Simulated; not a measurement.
# SiH5 (doublet): from Hartree-Fock to the top rungs at distance Si1–H5 along a hydrogen transfer = 1.665 Å, 6-31G

Aim: climb from Hartree-Fock through coupled cluster and multireference methods for SiH5 (doublet) at one geometry and basis, and see what each rung misses.

Computed with an electronic-structure code, Gaussian basis. Level: 6-31G, core rule «outside noble gas», up to 5 orbitals frozen.

To be run: UHF; CCSD(T) on ROHF; CCSD(T) on UHF; BCCD(T) on ROHF; CISD; CCSDT(Q) on ROHF; CCSDT(Q) on UHF; CCSDTQ on ROHF; CASSCF and MRCISD+Q, 3 electrons in 3 orbitals; CASSCF and NEVPT2, 3 electrons in 3 orbitals; CASSCF and MRCISD+Q, 9 electrons in 9 orbitals; CASSCF and NEVPT2, 9 electrons in 9 orbitals; Full CI.

13 further runs of the same task are left out: 2 that didn't finish, 11 set aside as unsound or not needed.

## Step 1: The system

The geometry derives from fragments relaxed apart (PBE0/def2-TZVP) and kept rigid, so it is no stationary point. A hydrogen atom is moved between rigid fragments.

6 atoms, charge 0, spin multiplicity 2.

Atoms are counted from 1 here; the program's logs count them from 0.

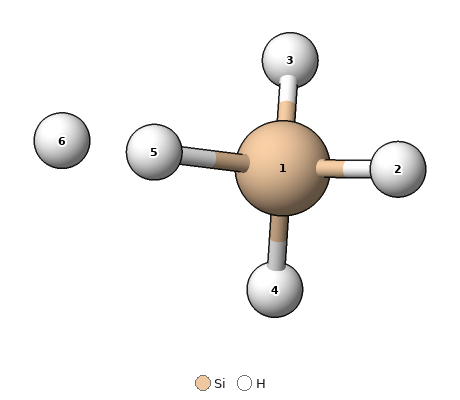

The structure; silicon light orange, hydrogen white; atoms are numbered from 1 in the order of the file.

In the tables R marks a restricted open-shell determinant and U an unrestricted one; 'pair' is the active space of 3 electrons in 3 orbitals; 'valence' is the active space of 9 electrons in 9 orbitals; energies count from the table's Hartree-Fock row.

## Step 2: UHF

in.yaml

```yaml
crystal:
  periodic: [false, false, false]
  atoms:
    - {symbol: Si, position_ang: [-0.092513, 0.000000, 0.000000]}
    - {symbol: H, position_ang: [-0.587385, 1.399708, 0.000000]}
    - {symbol: H, position_ang: [-0.587385, -0.699854, 1.212183]}
    - {symbol: H, position_ang: [-0.587385, -0.699854, -1.212183]}
    - {symbol: H, position_ang: [1.572487, 0.000000, 0.000000]}
    - {symbol: H, position_ang: [2.767487, 0.000000, 0.000000]}
basis:
  gaussian: {orbitals: 6-31G}
magnetization: {spin_polarized: true, initial_magnetization: 1}
hamiltonian: {xc: hf}
output: {orbitals: {seedname: orbitals}}
```

Command:

```
$ dft run in.yaml --threads 1 --pin off --events-out ev --progress --plain --max-ram 2393MiB
```

The log of the run:

```text
Functional definition: HF
  name "HF"
  cite "Fock, Z. Phys. 61, 126 (1930) doi:10.1007/BF01340294"
  parent pbe
  exchange = exact_x
  correlation = 0
300 factors; integrals over basis functions are off by at most 6.1e-4 eV
mean field evaluation 1: about -7935.4473 eV, gradient 6.8e0 eV
mean field evaluation 2: about -7935.4509 eV, gradient 6.8e0 eV
mean field evaluation 4: about -7936.2467 eV, gradient 1.2e0 eV
mean field evaluation 8: about -7936.2881 eV, gradient 5.0e-3 eV
mean field -7936.28813018 eV, -291.6532093749 hartree, gradient 1.7e-5 eV, S^2 0.779713; 0 other end points of the search recorded, 0 dependent functions left out
reference -7936.28813018 eV, -291.6532093749 hartree; 10, 9 occupied and 13, 14 virtual orbitals, 300 factors
Total energy: -7936.28813018 eV, -291.6532093749 hartree
```

It took 0.36 s on 1 thread of Intel Xeon 6975P-C, shared host.

From the report: ⟨S²⟩ of the determinant 0.780 (pure doublet: 0.75).

## Step 3: CCSD(T) on ROHF

in.yaml: that of step 2 with these lines changed.

```diff
@@ -11,4 +11,3 @@
   gaussian: {orbitals: 6-31G}
-magnetization: {spin_polarized: true, initial_magnetization: 1}
-hamiltonian: {xc: hf}
-output: {orbitals: {seedname: orbitals}}
+magnetization: {spin_polarized: false, initial_magnetization: 1}
+correlation: {method: ccsd_t, electrons: outside_noble_gas}
```

Launched as before.

The log of the run, cut to the lines that bear on the results:

```text
Functional definition: HF
  name "HF"
  cite "Fock, Z. Phys. 61, 126 (1930) doi:10.1007/BF01340294"
  parent pbe
[...]
300 factors; integrals over basis functions are off by at most 6.1e-4 eV
[...]
mean field -7936.13660128 eV, -291.6476407903 hartree, gradient 2.7e-6 eV, S^2 0.750000; 0 other end points of the search recorded, 0 dependent functions left out
5 core orbitals not correlated: weight in the atoms' cores, before any rotation towards them, 1.000 or more for the frozen orbitals, at most 0.000 for the correlated occupied ones
reference -7936.13660128 eV, -291.6476407903 hartree; 5, 4 occupied and 13, 14 virtual orbitals, 300 factors
second order -1.79985554 eV of doubles, -0.06541475 eV of singles
cycle   1  -2.34609836 eV  change   -4.8e-1 eV  update   6.1e-2
[...]
cycle  11  -2.62508233 eV  change   -3.0e-6 eV  update   2.4e-6
perturbative correction -0.02913646 eV, -0.0010707451 hartree
Total energy: -7938.79082006 eV, -291.7451815316 hartree
```

Run time: 0.3 s. Hardware: 1 thread of Intel Xeon 6975P-C, shared host.

From the report: correlation -2.6542 eV; T1 0.027; largest double amplitude 0.06.

## Step 4: CCSD(T) on UHF

in.yaml: that of step 3 with these lines changed.

```diff
@@ -11,3 +11,3 @@
   gaussian: {orbitals: 6-31G}
-magnetization: {spin_polarized: false, initial_magnetization: 1}
+magnetization: {spin_polarized: true, initial_magnetization: 1}
 correlation: {method: ccsd_t, electrons: outside_noble_gas}
```

Launched as before.

The log of the run, cut to the lines that bear on the results:

```text
Functional definition: HF
  name "HF"
  cite "Fock, Z. Phys. 61, 126 (1930) doi:10.1007/BF01340294"
  parent pbe
[...]
300 factors; integrals over basis functions are off by at most 6.1e-4 eV
[...]
mean field -7936.28813018 eV, -291.6532093749 hartree, gradient 7.1e-6 eV, S^2 0.779714; 0 other end points of the search recorded, 0 dependent functions left out
5 core orbitals not correlated: weight in the atoms' cores, before any rotation towards them, 1.000 or more for the frozen orbitals, at most 0.000 for the correlated occupied ones
reference -7936.28813018 eV, -291.6532093749 hartree; 5, 4 occupied and 13, 14 virtual orbitals, 300 factors
second order -1.74394934 eV of doubles, -0.00000000 eV of singles
cycle   1  -2.20173701 eV  change   -4.6e-1 eV  update   5.8e-2
[...]
cycle  10  -2.47497826 eV  change   -7.6e-6 eV  update   4.3e-6
perturbative correction -0.02785407 eV, -0.0010236181 hartree
Total energy: -7938.79096251 eV, -291.7451867666 hartree
```

Wall time 0.36 s (1 thread of Intel Xeon 6975P-C, shared host).

From the report: ⟨S²⟩ of the determinant 0.780 (pure doublet: 0.75); correlation -2.5028 eV; T1 0.013; largest double amplitude 0.06.

## Step 5: BCCD(T) on ROHF

in.yaml: that of step 4 with these lines changed.

```diff
@@ -11,3 +11,3 @@
   gaussian: {orbitals: 6-31G}
-magnetization: {spin_polarized: true, initial_magnetization: 1}
-correlation: {method: ccsd_t, electrons: outside_noble_gas}
+magnetization: {spin_polarized: false, initial_magnetization: 1}
+correlation: {method: bccd_t, electrons: outside_noble_gas}
```

The command is unchanged.

The log of the run, cut to the lines that bear on the results:

```text
Functional definition: HF
  name "HF"
  cite "Fock, Z. Phys. 61, 126 (1930) doi:10.1007/BF01340294"
  parent pbe
[...]
300 factors; integrals over basis functions are off by at most 6.1e-4 eV
[...]
mean field -7936.13660128 eV, -291.6476407903 hartree, gradient 2.7e-6 eV, S^2 0.750000; 0 other end points of the search recorded, 0 dependent functions left out
5 core orbitals not correlated: weight in the atoms' cores, before any rotation towards them, 1.000 or more for the frozen orbitals, at most 0.000 for the correlated occupied ones
reference -7936.13660128 eV, -291.6476407903 hartree; 5, 4 occupied and 13, 14 virtual orbitals, 300 factors
second order -1.79985554 eV of doubles, -0.06541475 eV of singles
cycle   1  -2.36720677 eV  change   -5.0e-1 eV  update   6.2e-2
[...]
cycle  11  -2.62605491 eV  change   -3.0e-6 eV  update   1.7e-6
perturbative correction -0.02857113 eV, -0.0010499697 hartree
Total energy: -7938.79122732 eV, -291.7451964980 hartree
```

Run time: 0.36 s. Hardware: 1 thread of Intel Xeon 6975P-C, shared host.

From the report: correlation -2.6546 eV; largest double amplitude 0.06.

## Step 6: CISD

in.yaml: that of step 5 with these lines changed.

```diff
@@ -12,2 +12,2 @@
 magnetization: {spin_polarized: false, initial_magnetization: 1}
-correlation: {method: bccd_t, electrons: outside_noble_gas}
+correlation: {active_space: {ras: {orbitals: [4, 1, 13], electrons: 9, max_holes: 2, max_particles: 2}, fixed_orbitals: true}}
```

Same command.

The log of the run:

```text
Functional definition: HF
  name "HF"
  cite "Fock, Z. Phys. 61, 126 (1930) doi:10.1007/BF01340294"
  parent pbe
  exchange = exact_x
  correlation = 0
300 factors; integrals over basis functions are off by at most 6.1e-4 eV
mean field evaluation 1: about -7935.4378 eV, gradient 7.7e0 eV
mean field evaluation 2: about -7935.4413 eV, gradient 7.7e0 eV
mean field evaluation 4: about -7936.0872 eV, gradient 1.1e0 eV
mean field evaluation 8: about -7936.1366 eV, gradient 7.6e-3 eV
mean field -7936.13660128 eV, -291.6476407903 hartree, gradient 2.7e-6 eV, S^2 0.750000; 0 other end points of the search recorded, 0 dependent functions left out
reference -7936.13660128 eV, -291.6476407903 hartree; 10, 9 occupied and 13, 14 virtual orbitals, 300 factors
state -7938.63740082 eV, -291.7395434786 hartree
Total energy: -7938.63740082 eV, -291.7395434786 hartree
```

It took 0.39 s on 1 thread of Intel Xeon 6975P-C, shared host.

From the report: 3,916 determinants.

## Step 7: CCSDT(Q) on ROHF

in.yaml: that of step 6 with these lines changed.

```diff
@@ -12,2 +12,2 @@
 magnetization: {spin_polarized: false, initial_magnetization: 1}
-correlation: {active_space: {ras: {orbitals: [4, 1, 13], electrons: 9, max_holes: 2, max_particles: 2}, fixed_orbitals: true}}
+correlation: {method: ccsdt_q, electrons: outside_noble_gas}
```

Same command.

The log of the run, cut to the lines that bear on the results:

```text
Functional definition: HF
  name "HF"
  cite "Fock, Z. Phys. 61, 126 (1930) doi:10.1007/BF01340294"
  parent pbe
[...]
507 factors; integrals over basis functions are off by at most 5.6e-8 eV
[...]
mean field -7936.13675160 eV, -291.6476463145 hartree, gradient 2.7e-6 eV, S^2 0.750000; 0 other end points of the search recorded, 0 dependent functions left out
5 core orbitals not correlated: weight in the atoms' cores, before any rotation towards them, 1.000 or more for the frozen orbitals, at most 0.000 for the correlated occupied ones
reference -7936.13675160 eV, -291.6476463145 hartree; 5, 4 occupied and 13, 14 virtual orbitals, 507 factors
second order -1.79987614 eV of doubles, -0.06541336 eV of singles
cycle   1  -2.34609789 eV  change   -4.8e-1 eV  update   6.3e-2
[...]
cycle  14  -2.66535509 eV  change    3.3e-7 eV  update   3.3e-7
perturbative correction -0.00104424 eV, -0.0000383751 hartree
Total energy: -7938.80315093 eV, -291.7456346827 hartree
```

Run time: 2 s. Hardware: 1 thread of Intel Xeon 6975P-C, shared host.

From the report: correlation -2.6664 eV; T1 0.027; largest double amplitude 0.06.

## Step 8: CCSDT(Q) on UHF

in.yaml: that of step 7 with these lines changed.

```diff
@@ -11,3 +11,3 @@
   gaussian: {orbitals: 6-31G}
-magnetization: {spin_polarized: false, initial_magnetization: 1}
+magnetization: {spin_polarized: true, initial_magnetization: 1}
 correlation: {method: ccsdt_q, electrons: outside_noble_gas}
```

Same command.

The log of the run, cut to the lines that bear on the results:

```text
Functional definition: HF
  name "HF"
  cite "Fock, Z. Phys. 61, 126 (1930) doi:10.1007/BF01340294"
  parent pbe
[...]
507 factors; integrals over basis functions are off by at most 5.6e-8 eV
[...]
mean field -7936.28827582 eV, -291.6532147270 hartree, gradient 7.2e-6 eV, S^2 0.779713; 0 other end points of the search recorded, 0 dependent functions left out
5 core orbitals not correlated: weight in the atoms' cores, before any rotation towards them, 1.000 or more for the frozen orbitals, at most 0.000 for the correlated occupied ones
reference -7936.28827582 eV, -291.6532147270 hartree; 5, 4 occupied and 13, 14 virtual orbitals, 507 factors
second order -1.74397037 eV of doubles, -0.00000000 eV of singles
cycle   1  -2.20173985 eV  change   -4.6e-1 eV  update   5.9e-2
[...]
cycle  14  -2.51394123 eV  change    2.0e-7 eV  update   3.2e-7
perturbative correction -0.00100134 eV, -0.0000367987 hartree
Total energy: -7938.80321840 eV, -291.7456371620 hartree
```

Wall time 1.8 s (1 thread of Intel Xeon 6975P-C, shared host).

From the report: ⟨S²⟩ of the determinant 0.780 (pure doublet: 0.75); correlation -2.5149 eV; T1 0.014; largest double amplitude 0.06.

## Step 9: CCSDTQ on ROHF

in.yaml: that of step 8 with these lines changed.

```diff
@@ -11,3 +11,3 @@
   gaussian: {orbitals: 6-31G}
-magnetization: {spin_polarized: true, initial_magnetization: 1}
-correlation: {method: ccsdt_q, electrons: outside_noble_gas}
+magnetization: {spin_polarized: false, initial_magnetization: 1}
+correlation: {method: ccsdtq, electrons: outside_noble_gas}
```

Launched as before.

The log of the run, cut to the lines that bear on the results:

```text
Functional definition: HF
  name "HF"
  cite "Fock, Z. Phys. 61, 126 (1930) doi:10.1007/BF01340294"
  parent pbe
[...]
507 factors; integrals over basis functions are off by at most 5.6e-8 eV
[...]
mean field -7936.13675160 eV, -291.6476463145 hartree, gradient 2.7e-6 eV, S^2 0.750000; 0 other end points of the search recorded, 0 dependent functions left out
5 core orbitals not correlated: weight in the atoms' cores, before any rotation towards them, 1.000 or more for the frozen orbitals, at most 0.000 for the correlated occupied ones
reference -7936.13675160 eV, -291.6476463145 hartree; 5, 4 occupied and 13, 14 virtual orbitals, 507 factors
second order -1.79987614 eV of doubles, -0.06541336 eV of singles
cycle   1  -2.34609789 eV  change   -4.8e-1 eV  update   6.3e-2
[...]
cycle  14  -2.66672998 eV  change    5.8e-7 eV  update   7.5e-7
Total energy: -7938.80348158 eV, -291.7456468338 hartree
```

Run time: 21 s. Hardware: 1 thread of Intel Xeon 6975P-C, shared host; peak memory 0.3 GiB.

From the report: correlation -2.6667 eV; T1 0.027; largest double amplitude 0.06.

(Part 1 of 2 ends here.)
